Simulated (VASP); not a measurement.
# FePSe3: structure and properties in VASP, part 4 of 5

What structure and properties does r2SCAN give FePSe3, and how near are they to the measured ones? The start is a computed cell from the Materials Project.

VASP 6.6.1; r2SCAN, spin-polarised from a ferromagnetic start; plane waves and PAW (Fe, P, Se).

Still holding for the runs below: The magnetic state follows from one typed start and may not be the lowest. Experiment finds antiferromagnetic order in this phase (below 122 K, arxiv:2207.08589), so this ferromagnetic run describes another state.

So far. Step 3 (Second relaxation): It ends with a largest force of 0.010 eV/Å and a pressure of 0.04 GPa. The volume moved by under 0.01 %: the run met its threshold at the first step. Step 4 (Density, ELF and potential (r2SCAN)): In this run the pressure is 0.04 GPa, small enough to go on. The relaxed cell has a = 6.267, c = 20.468 Å (conventional setting).

**5. Bands along the symmetry lines (r2SCAN)**

The mesh alone shows little of the dispersion and can miss band extrema, so KPOINTS_OPT adds a path through the symmetry points after the self-consistent cycle.

Contents of INCAR:

```
SYSTEM = FePSe3
PREC = Accurate
ENCUT = 400
EDIFF = 1E-06
NELM = 100
ISMEAR = 0
SIGMA = 0.05
LREAL = .FALSE.
ALGO = Normal
METAGGA = R2SCAN
LASPH = .TRUE.
NBANDS = 65
ISPIN = 2
MAGMOM = 3.496 3.496 -0.01 -0.01 0.098 0.098 0.098 0.098 0.098 0.098
LMAXMIX = 4
LORBIT = 11
LWAVE = .FALSE.
LCHARG = .FALSE.
KPAR = 8
```

Contents of POSCAR:

```
FePSe3
1.0
    3.1337250483      1.8092555378      6.8225313530
   -3.1337237818      1.8092577314      6.8225313530
   -0.0000012665     -3.6185132692      6.8225313530
Fe P Se
2 2 6
Direct
    0.1667007289      0.1667007289      0.1667007289
    0.8332992711      0.8332992711      0.8332992711
    0.4462636254      0.4462636254      0.4462636254
    0.5537363746      0.5537363746      0.5537363746
    0.7603686243      0.0796234586      0.4199145506
    0.0796234586      0.4199145506      0.7603686243
    0.4199145506      0.7603686243      0.0796234586
    0.2396313757      0.9203765414      0.5800854494
    0.9203765414      0.5800854494      0.2396313757
    0.5800854494      0.2396313757      0.9203765414
```

Contents of KPOINTS:

```
Automatic mesh
0
Gamma
4 4 4
0 0 0
```

Contents of KPOINTS_OPT:

```
Line mode
12
Line-mode
Reciprocal
  0.00000000   0.00000000   0.00000000 GAMMA
  0.50000000   0.00000000   0.00000000 L

  0.50000000   0.00000000   0.00000000 L
  0.50000000   0.21354995  -0.21354995 B1

  0.78645005   0.50000000   0.21354995 B
  0.50000000   0.50000000   0.50000000 Z

  0.50000000   0.50000000   0.50000000 Z
  0.00000000   0.00000000   0.00000000 GAMMA

  0.00000000   0.00000000   0.00000000 GAMMA
  0.35677497   0.00000000  -0.35677497 X

  0.64322503   0.35677497   0.00000000 Q
  0.50000000   0.50000000   0.00000000 F

  0.50000000   0.50000000   0.00000000 F
  0.64322503   0.64322503   0.21354995 P1

  0.64322503   0.64322503   0.21354995 P1
  0.50000000   0.50000000   0.50000000 Z

  0.50000000   0.00000000   0.00000000 L
  0.78645005   0.35677497   0.35677497 P
```

The projector-augmented-wave data sets are Fe, P and Se (PBE family, release 64).

Run with:

```console
mpirun -np 8 vasp_std
```

Output:

```text
[... set-up lines as in an earlier step ...]
 entering main loop
       N       E                     dE             d eps       ncg     rms          rms(c)
DAV:   1     0.283727065325E+03    0.28373E+03   -0.19846E+04  3640   0.707E+02
DAV:   2    -0.106097519557E+03   -0.38982E+03   -0.34970E+03  3891   0.184E+02
DAV:   3    -0.148155898431E+03   -0.42058E+02   -0.40317E+02  4655   0.719E+01
DAV:   4    -0.149378972013E+03   -0.12231E+01   -0.12138E+01  4368   0.135E+01
DAV:   5    -0.149408057053E+03   -0.29085E-01   -0.29063E-01  4631   0.202E+00    0.281E+01
DAV:   6    -0.162609592684E+03   -0.13202E+02   -0.11337E+02  4857   0.791E+01    0.786E+01
DAV:   7    -0.133330055914E+03    0.29280E+02   -0.40378E+01  4618   0.741E+01    0.143E+01
DAV:   8    -0.134896064190E+03   -0.15660E+01   -0.42111E+00  4750   0.875E+00    0.903E+00
DAV:   9    -0.134806609585E+03    0.89455E-01   -0.51797E-01  5013   0.364E+00    0.493E+00
DAV:  10    -0.135050998926E+03   -0.24439E+00   -0.16287E-01  4824   0.290E+00    0.364E+00
DAV:  11    -0.134989360919E+03    0.61638E-01   -0.65151E-02  5070   0.278E+00    0.179E+00
DAV:  12    -0.134984085366E+03    0.52756E-02   -0.26254E-02  5368   0.161E+00    0.729E-01
DAV:  13    -0.134981490239E+03    0.25951E-02   -0.14103E-02  5619   0.110E+00    0.209E-01
DAV:  14    -0.134982321175E+03   -0.83094E-03   -0.33337E-03  5512   0.253E-01    0.102E-01
DAV:  15    -0.134982405134E+03   -0.83959E-04   -0.17040E-04  4910   0.833E-02    0.450E-02
DAV:  16    -0.134982424489E+03   -0.19355E-04   -0.34817E-05  5224   0.492E-02    0.339E-02
DAV:  17    -0.134982432612E+03   -0.81230E-05   -0.10997E-05  4932   0.180E-02    0.236E-02
DAV:  18    -0.134982428601E+03    0.40111E-05   -0.77316E-06  4408   0.345E-02    0.448E-03
DAV:  19    -0.134982428994E+03   -0.39266E-06   -0.21388E-06  3359   0.855E-03
   1 F= -.13498243E+03 E0= -.13497964E+03  d E =-.558272E-02  mag=     8.0001
 Start KPOINTS_OPT (optional k-point list driver)
k-point batch [1-14\108]
       N       E                     dE             ncg
DAV:   1     0.386522425857E+04   -0.44845E+04     3648
DAV:   2    -0.159334889712E+04   -0.54586E+04     3976
DAV:   3    -0.215294068701E+04   -0.55959E+03     4515
DAV:   4    -0.216723193406E+04   -0.14291E+02     4352
DAV:   5    -0.216750092319E+04   -0.26899E+00     4632
DAV:   6    -0.216751023617E+04   -0.93130E-02     4384
DAV:   7    -0.216751067663E+04   -0.44046E-03     4712
DAV:   8    -0.216751069718E+04   -0.20546E-04     4336
DAV:   9    -0.216751069818E+04   -0.10041E-05     3048
DAV:  10    -0.216751069832E+04   -0.13728E-06     2856
[...]
k-point batch [99-108\108]
       N       E                     dE             ncg
DAV:   1     0.628331824077E+04   -0.84091E+04     2600
DAV:   2     0.238052080764E+04   -0.39028E+04     2843
DAV:   3     0.197879915287E+04   -0.40172E+03     3201
DAV:   4     0.196834033639E+04   -0.10459E+02     3112
DAV:   5     0.196814648804E+04   -0.19385E+00     3288
DAV:   6     0.196813977167E+04   -0.67164E-02     3160
DAV:   7     0.196813945511E+04   -0.31657E-03     3328
DAV:   8     0.196813943825E+04   -0.16861E-04     3120
DAV:   9     0.196813943739E+04   -0.85645E-06     2240
```

It took 13 min on 8 MPI ranks of Intel Xeon 6975P-C (Granite Rapids), shared host; peak memory 5.2 GiB.

From OUTCAR (step 5):

```text
   k-points           NKPTS =     14   k-points in BZ     NKDIM =     14   number of bands    NBANDS=     65

   NELECT =      62.0000    total number of electrons

 E-fermi :   3.5811

 spin component 1
 k-point     1 :       0.0000    0.0000    0.0000
  band No.  band energies     occupation
    ...
     31       2.0320      1.00000
     32       2.4079      1.00000
     33       2.4079      1.00000
     34       3.0989      1.00000
     35       3.0989      1.00000
     36       5.0834      0.00000
     37       5.4079      0.00000
     38       6.1399      0.00000
     39       6.1399      0.00000
     40       6.6312      0.00000
    ...

 k-point     5 :       0.5000    0.2500    0.0000
  band No.  band energies     occupation
    ...
     31       1.6659      1.00000
     32       1.7794      1.00000
     33       2.6547      1.00000
     34       2.8559      1.00000
     35       3.1127      1.00000
     36       5.1680      0.00000
     37       5.3630      0.00000
     38       6.0188      0.00000
     39       6.4130      0.00000
     40       6.5232      0.00000
    ...

  Total        0.0378675      0.0378675      0.0931801      0.0000003      0.0000000      0.0000000
  in kB        0.2614083      0.2614083      0.6432444      0.0000019      0.0000000      0.0000000
  external PRESSURE =       0.3886870 kB  Pullay stress =       0.0000000 kB

 POSITION                                       TOTAL-FORCE (eV/Angst)
 -----------------------------------------------------------------------------------
     -0.00000      0.00000      3.41196        -0.000000      0.000000     -0.002196
     -0.00000     -0.00000     17.05563        -0.000000      0.000000      0.002196
      0.00000     -0.00000      9.13394         0.000000      0.000000     -0.004701
     -0.00000      0.00000     11.33365        -0.000000      0.000000      0.004701
      2.13327      0.00029      8.59575        -0.007513      0.006203      0.000664
     -1.06638     -1.84761      8.59575         0.009129      0.003405      0.000664
     -1.06689      1.84732      8.59575        -0.001616     -0.009609      0.000664
     -2.13327     -0.00029     11.87184         0.007513     -0.006203     -0.000664
      1.06638      1.84761     11.87184        -0.009129     -0.003405     -0.000664
      1.06689     -1.84732     11.87184         0.001616      0.009609     -0.000664
 -----------------------------------------------------------------------------------
    total drift:                               -0.000000      0.000000      0.000000

  FREE ENERGIE OF THE ION-ELECTRON SYSTEM (eV)
  ---------------------------------------------------
  free  energy   TOTEN  =      -134.9824289935 eV

  energy  without entropy=     -134.9768462719  energy(sigma->0) =     -134.97963763

[... 12 parts as in an earlier step ...]

[... 10 further parts left out ...]
```

The k-mesh is coarse for a metal. Spin-orbit coupling is off here; it would split degenerate levels.

Numbers from this step:

```
bands    : 65
pressure : 0.03887 GPa
metallic : yes
```

Spin up. Electronic bands along the path, in eV, zero at the Fermi level; v1 is the highest filled band, c1 the lowest empty one:

| point | v4 | v3 | v2 | v1 | c1 | c2 | c3 | c4 |
| --- | --- | --- | --- | --- | --- | --- | --- | --- |
| Γ | -1.17 | -1.17 | -0.48 | -0.48 | 1.50 | 1.83 | 2.56 | 2.56 |
| L | -1.45 | -1.16 | -0.81 | -0.53 | 1.90 | 2.00 | 2.30 | 2.83 |
| B1 | -1.55 | -1.16 | -0.76 | -0.30 | 1.41 | 1.72 | 2.43 | 2.64 |
| jump to B | -1.55 | -1.16 | -0.76 | -0.30 | 1.41 | 1.72 | 2.43 | 2.64 |
| Z | -1.40 | -1.40 | -0.51 | -0.51 | 1.73 | 1.87 | 2.74 | 2.74 |
| Γ | -1.17 | -1.17 | -0.48 | -0.48 | 1.50 | 1.83 | 2.56 | 2.56 |
| X | -1.54 | -1.03 | -0.89 | -0.24 | 1.34 | 1.69 | 2.42 | 2.55 |
| jump to Q | -1.54 | -1.03 | -0.89 | -0.24 | 1.34 | 1.69 | 2.42 | 2.55 |
| F | -1.65 | -1.20 | -0.59 | -0.49 | 1.78 | 1.96 | 2.52 | 3.11 |
| P1 | -1.47 | -1.21 | -0.64 | -0.54 | 1.89 | 1.99 | 2.52 | 3.06 |
| Z | -1.40 | -1.40 | -0.51 | -0.51 | 1.73 | 1.87 | 2.74 | 2.74 |
| jump to L | -1.45 | -1.16 | -0.81 | -0.53 | 1.90 | 2.00 | 2.30 | 2.83 |
| P | -1.47 | -1.21 | -0.64 | -0.54 | 1.89 | 1.99 | 2.52 | 3.06 |

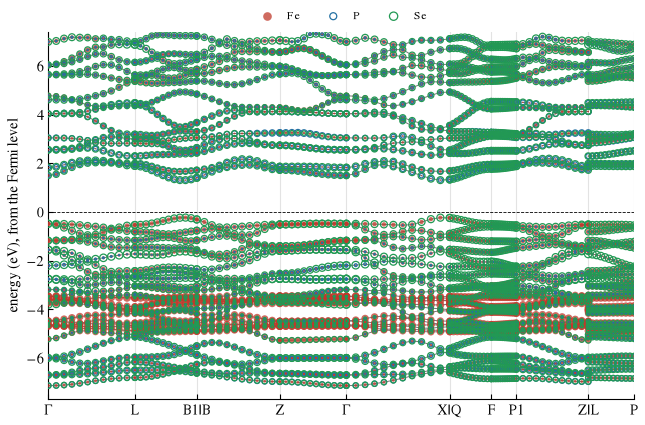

Electronic bands along the path; dots are coloured as in the legend, and their area grows with the weight.

Spin down. Electronic bands along the path, in eV, zero at the Fermi level; # counts the bands kept:

```
    point    #16    #17    #18    #19    #20   #21   #22   #23
        Γ  -1.50  -1.50  -0.11  -0.11   0.31  0.31  0.74  1.24
        L  -2.10  -1.66  -0.53  -0.13   0.19  0.55  1.06  1.13
       B1  -1.95  -1.71  -0.76  -0.07  -0.01  0.59  1.11  1.14
jump to B  -1.95  -1.71  -0.76  -0.07  -0.01  0.59  1.11  1.14
        Z  -1.53  -1.53  -0.10  -0.10   0.31  0.31  0.83  1.24
        Γ  -1.50  -1.50  -0.11  -0.11   0.31  0.31  0.74  1.24
        X  -1.89  -1.65  -0.80  -0.08  -0.03  0.59  1.10  1.14
jump to Q  -1.89  -1.65  -0.80  -0.08  -0.03  0.59  1.10  1.14
        F  -2.08  -1.78  -0.50  -0.13   0.18  0.55  1.07  1.15
       P1  -1.99  -1.85  -0.45  -0.12   0.18  0.54  1.08  1.19
        Z  -1.53  -1.53  -0.10  -0.10   0.31  0.31  0.83  1.24
jump to L  -2.10  -1.66  -0.53  -0.13   0.19  0.55  1.06  1.13
        P  -1.99  -1.85  -0.45  -0.12   0.18  0.54  1.08  1.19
```

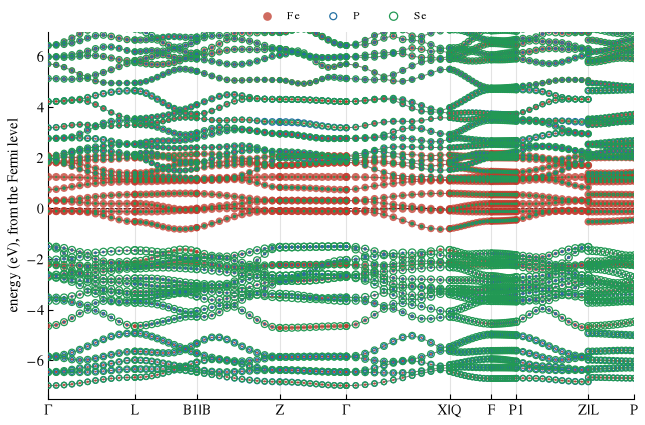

Electronic bands along the path; dots are coloured as in the legend, and their area grows with the weight.

There is no gap at this level.

**6. Density of states (r2SCAN)**

Here the states are counted by energy and projected on the atoms. The mesh is finer than in the run before.

Edit INCAR of step 5 so:

```diff
@@ -5,3 +5,3 @@
 NELM = 100
-ISMEAR = 0
+ISMEAR = -5
 SIGMA = 0.05
@@ -19 +19,2 @@
 KPAR = 8
+NEDOS = 2001
```

POSCAR is that of step 5.

Contents of KPOINTS:

```
Automatic mesh
0
Gamma
6 6 6
0 0 0
```

Run with:

```console
mpirun -np 8 vasp_std
```

Output:

```text
[... set-up lines as in an earlier step ...]
 entering main loop
       N       E                     dE             d eps       ncg     rms          rms(c)
DAV:   1     0.284688465785E+03    0.28469E+03   -0.19951E+04 10400   0.707E+02
DAV:   2    -0.106292494059E+03   -0.39098E+03   -0.35158E+03 11122   0.184E+02
DAV:   3    -0.148176786972E+03   -0.41884E+02   -0.40275E+02 13147   0.717E+01
DAV:   4    -0.149356025536E+03   -0.11792E+01   -0.11702E+01 12536   0.133E+01
DAV:   5    -0.149384146652E+03   -0.28121E-01   -0.28084E-01 13160   0.198E+00    0.280E+01
DAV:   6    -0.162339711020E+03   -0.12956E+02   -0.11170E+02 13644   0.794E+01    0.783E+01
DAV:   7    -0.133353214854E+03    0.28986E+02   -0.40287E+01 13095   0.741E+01    0.142E+01
DAV:   8    -0.134915754907E+03   -0.15625E+01   -0.42450E+00 13639   0.892E+00    0.899E+00
DAV:   9    -0.134820920198E+03    0.94835E-01   -0.49651E-01 14400   0.348E+00    0.484E+00
DAV:  10    -0.135064939182E+03   -0.24402E+00   -0.15348E-01 13765   0.289E+00    0.362E+00
DAV:  11    -0.134999083401E+03    0.65856E-01   -0.61574E-02 14405   0.276E+00    0.177E+00
DAV:  12    -0.134993586964E+03    0.54964E-02   -0.25155E-02 15324   0.160E+00    0.714E-01
DAV:  13    -0.134991035445E+03    0.25515E-02   -0.13692E-02 16122   0.109E+00    0.201E-01
DAV:  14    -0.134991805390E+03   -0.76994E-03   -0.32314E-03 15816   0.239E-01    0.100E-01
DAV:  15    -0.134991879708E+03   -0.74318E-04   -0.15243E-04 14205   0.793E-02    0.444E-02
DAV:  16    -0.134991903265E+03   -0.23557E-04   -0.35400E-05 15040   0.554E-02    0.317E-02
DAV:  17    -0.134991905960E+03   -0.26951E-05   -0.12106E-05 14058   0.177E-02    0.221E-02
DAV:  18    -0.134991899240E+03    0.67194E-05   -0.66478E-06 12272   0.331E-02    0.421E-03
DAV:  19    -0.134991899693E+03   -0.45274E-06   -0.18838E-06  8679   0.824E-03
   1 F= -.13499190E+03 E0= -.13499190E+03  d E =0.000000E+00  mag=     8.0002
 -----------------------------------------------------------------------------
|                                                                             |
|           W    W    AA    RRRRR   N    N  II  N    N   GGGG   !!!           |
|           W    W   A  A   R    R  NN   N  II  NN   N  G    G  !!!           |
|           W    W  A    A  R    R  N N  N  II  N N  N  G       !!!           |
|           W WW W  AAAAAA  RRRRR   N  N N  II  N  N N  G  GGG   !            |
|           WW  WW  A    A  R   R   N   NN  II  N   NN  G    G                |
|           W    W  A    A  R    R  N    N  II  N    N   GGGG   !!!           |
|                                                                             |
|     Tetrahedron method does not include variations of the Fermi             |
|     occupations, so forces and stress will be inaccurate. We suggest        |
|     using a different smearing scheme ISMEAR = 1 or 2 for metals in         |
|     relaxations.                                                            |
|                                                                             |
 -----------------------------------------------------------------------------
```

Elapsed: 8.1 min, on 8 MPI ranks; peak memory 6.8 GiB; 64 min of CPU time.

Parts of OUTCAR (step 6):

```text
   k-points           NKPTS =     40   k-points in BZ     NKDIM =     40   number of bands    NBANDS=     65

   NELECT =      62.0000    total number of electrons

 E-fermi :   3.5593

 spin component 1
 k-point     1 :       0.0000    0.0000    0.0000
  band No.  band energies     occupation
    ...
     31       2.0308      1.00000
     32       2.4062      1.00000
     33       2.4062      1.00000
     34       3.0970      1.00000
     35       3.0970      1.00000
     36       5.0833      0.00000
     37       5.4081      0.00000
     38       6.1404      0.00000
     39       6.1404      0.00000
     40       6.6318      0.00000
    ...

 k-point     2 :       0.1667    0.0000   -0.0000
  band No.  band energies     occupation
    ...
     31       1.8111      1.00000
     32       2.4150      1.00000
     33       2.4806      1.00000
     34       2.7315      1.00000
     35       3.0532      1.00000
     36       5.5095      0.00000
     37       5.6542      0.00000
     38       6.2025      0.00000
     39       6.2296      0.00000
     40       6.5887      0.00000
    ...

  Total        0.0073171      0.0073171      0.0823862      0.0000001      0.0000000      0.0000000
  in kB        0.0505115      0.0505115      0.5687317      0.0000009      0.0000000      0.0000000
  external PRESSURE =       0.2232516 kB  Pullay stress =       0.0000000 kB

 POSITION                                       TOTAL-FORCE (eV/Angst)
 -----------------------------------------------------------------------------------
     -0.00000      0.00000      3.41196         0.000000     -0.000000     -0.001990
     -0.00000     -0.00000     17.05563         0.000000     -0.000000      0.001990
      0.00000     -0.00000      9.13394        -0.000000     -0.000000     -0.005318
     -0.00000      0.00000     11.33365         0.000000     -0.000000      0.005318
      2.13327      0.00029      8.59575         0.001132      0.006135      0.002203
     -1.06638     -1.84761      8.59575         0.004747     -0.004048      0.002203
     -1.06689      1.84732      8.59575        -0.005879     -0.002087      0.002203
     -2.13327     -0.00029     11.87184        -0.001132     -0.006135     -0.002203
      1.06638      1.84761     11.87184        -0.004747      0.004048     -0.002203
      1.06689     -1.84732     11.87184         0.005879      0.002087     -0.002203
 -----------------------------------------------------------------------------------
    total drift:                               -0.000000      0.000000      0.000000

  FREE ENERGIE OF THE ION-ELECTRON SYSTEM (eV)
  ---------------------------------------------------
  free  energy   TOTEN  =      -134.9918996930 eV

  energy  without entropy=     -134.9918996930  energy(sigma->0) =     -134.99189969

 magnetization (x)
# of ion       s       p       d       tot
------------------------------------------
    1        0.030   0.019   3.447   3.496
    2        0.030   0.019   3.447   3.496
    3       -0.007  -0.003   0.000  -0.010
    4       -0.007  -0.003   0.000  -0.010
    5        0.009   0.089   0.000   0.099
    6        0.009   0.089   0.000   0.099
    7        0.009   0.089   0.000   0.099
    8        0.009   0.089   0.000   0.099
    9        0.009   0.089   0.000   0.099
   10        0.009   0.089   0.000   0.099
--------------------------------------------------
tot          0.103   0.565   6.896   7.564

[... 6 parts as in an earlier step ...]

[... 15 further parts left out ...]
```

With tetrahedra the forces and stress of a metal are not exact derivatives of the energy.

Numbers from this step:

```
irreducible k-points   : 40
free energy (TOTEN)    : -134.9919 eV
Fermi energy           : 3.559 eV
pressure               : 0.02233 GPa
DOS at the Fermi level : 2.019 states/eV/cell
```

The density of states has structure finer than the step of the table below, so its rows give means over 1 eV, whole bins alone (the curve runs from -12.0 to 4.13 eV). Peaks (eV: height): total up -4.7: 12.5, -3.8: 12.2, -3.5: 10.8, -3.2: 7.96; total down -2.2: 8.46, -0.1: 9.32, 0.6: 7.21, 1.2: 11.4; Fe d up -4.7: 7.1, -4.2: 4.76, -3.7: 7.95, -3.5: 7.59; Fe d down -0.1: 7.57, 0.1: 4.77, 0.6: 5.97, 1.2: 8.86; Se p up -2.9: 2.82, -2.7: 2.51, -0.8: 2.64, -0.5: 2.81.

States under -12.0 eV and over 4.1 eV are left out. Density of states against energy, zero at the Fermi level; means over each step; 7 of 18 lines; values in states/eV/cell:

```
energy (eV)  total up  total down  Fe d up  Fe d down  Se p up  Se p down   P p up
        -11     0.858       0.930  0.00419    0.00259   0.0292     0.0314   0.0434
        -10    0.0700      0.0126   5.4e-4     2.4e-5  0.00996    0.00178   9.3e-4
         -9     0.927       0.986   0.0212    0.00962    0.127      0.136   0.0119
         -8         0           0        0          0        0          0        0
         -7      1.73       0.955   0.0661    0.00465    0.421      0.209    0.315
         -6      2.56        3.17    0.173     0.0391    0.746      0.949    0.376
         -5      4.96       0.913     2.60    0.00833    0.892      0.332    0.136
         -4      6.44        2.46     4.05     0.0636    0.816      0.924    0.134
         -3      4.94        4.76     1.38      0.339     1.51       2.00    0.129
         -2      2.59        4.70    0.323      0.560     1.11       2.09   0.0503
         -1      3.28       0.367    0.705      0.239     1.39     0.0211   0.0372
          0     0.440        3.01   0.0868       2.43    0.214      0.107  0.00101
          1    0.0472        3.64   2.6e-4       2.70   0.0160      0.206  0.00102
          2      2.28        4.68   0.0464       2.17    0.705      0.857    0.138
          3      3.17        2.86   0.0366      0.300    0.594      0.634    0.486
```

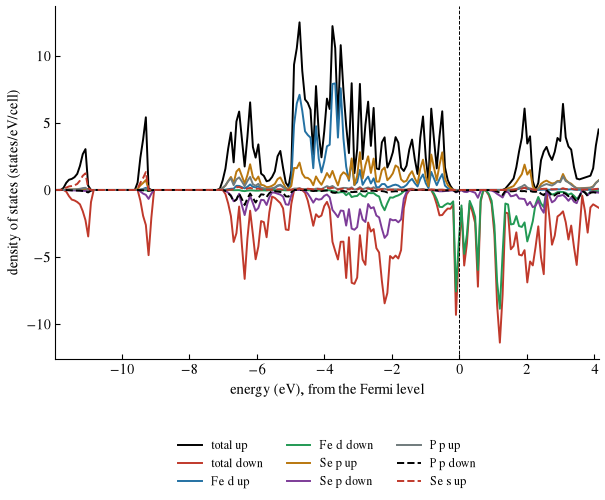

Density of states, plotted against energy. Down spins are drawn negative.

The finer mesh and the other smearing move the Fermi level by -0.02 eV from the 4×4×4 run, a small shift, which tests the Fermi level alone. Of the states within 0.3 eV of the Fermi level, the largest shares in the PAW spheres are Fe d 81 %. The rest lies in smaller channels or between the spheres.

[end of part 4 of 5]

[Lines on the potential files, build, host, timing and source positions are cut from VASP's logs without a mark.]

[Logs are printed without paths, hosts, clocks, repeated set-up lines and the standing remarks that a program may print on its own settings, such as how far it seeks lower states.]

[Hosts, paths, dates, database ids (printed as entryN), source tags and the programs' standing remarks are cut or masked in the printed files.]

[A measured line is paired with the nearest computed mode of its activity, which favours agreement.]

[In band tables of VASP the shares of atoms and orbitals are scaled to a sum of 1 inside the atoms' spheres.]
